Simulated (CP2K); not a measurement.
System: Al₃Au, space group I4/mmm (No. 139).

Starting cell:
```xyz
4
Lattice="4.9659 0.0000 0.0000 1.6618 4.6796 0.0000 -3.3138 -2.3398 2.8643" Properties=species:S:1:pos:R:3 pbc="T T T"
Au    0.0000    0.0000    0.0000
Al    3.3138    2.3398    0.0000
Al    0.8309    2.3398    1.4321
Al    2.4829    0.0000    1.4321
```

Calculation (CP2K 2026.2): DFT in Gaussian orbitals with a plane-wave density, no spin polarisation; energies at scaled volumes of the given cell, shape and fractions fixed, counted from the fit's minimum, third-order Birch-Murnaghan fit. Level: PBE.

| setting | value |
| --- | --- |
| k mesh | 9×9×9 |
| occupations | Fermi–Dirac |
| smearing width | 0.05 eV |
| potentials | GTH PBE with UZH TZVP basis |
| density cutoff | 6803 eV |
| program settings | ngrids 4, basis sets Au TZVP-MOLOPT-PBE-GTH-q11, basis sets Al TZVP-MOLOPT-PBE-GTH-q3, cutoff ry 500 Ry, rel cutoff ry 60 Ry |

Predict the energy and pressure against volume. The volume takes the values 15.64, 15.97, 16.31, 16.64, 16.97, 17.31, 17.64 Å³/atom.

A third-order Birch–Murnaghan fit gives V0 = 16.87 Å³/atom, B0 = 93 GPa and B′ = 4.7. The energy is 30.11 meV/atom at volume 15.64 Å³/atom and 9.26 meV/atom at 17.64 Å³/atom; the lowest computed point is at volume 16.97 Å³/atom (0.17 meV/atom). The pressure falls from 8.41 GPa at volume 15.64 Å³/atom to −3.71 GPa at 17.64 Å³/atom, and changes sign near 16.88 Å³/atom.

```csv
volume (Å³/atom),energy (meV/atom),pressure (GPa)
15.64,30.11,8.41
15.97,15.41,5.78
16.31,5.88,3.44
16.64,0.96,1.34
16.97,0.17,-0.54
17.31,3.07,-2.22
17.64,9.26,-3.71
```

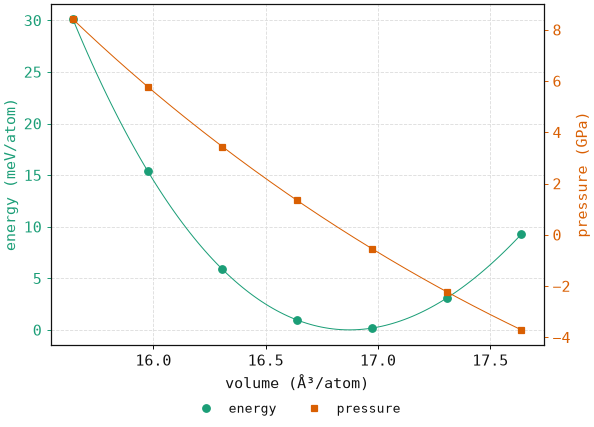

Limits of the calculation: spin-orbit coupling left out, heavy elements; shape and atomic fractions are frozen while scaling, which makes layered, chain and framework solids too stiff.

Timing: the PBE equation of state behind this (4 atoms in its input) took 9.9 min of wall time on 3 threads of Arm Neoverse V2. The host was shared with other jobs.
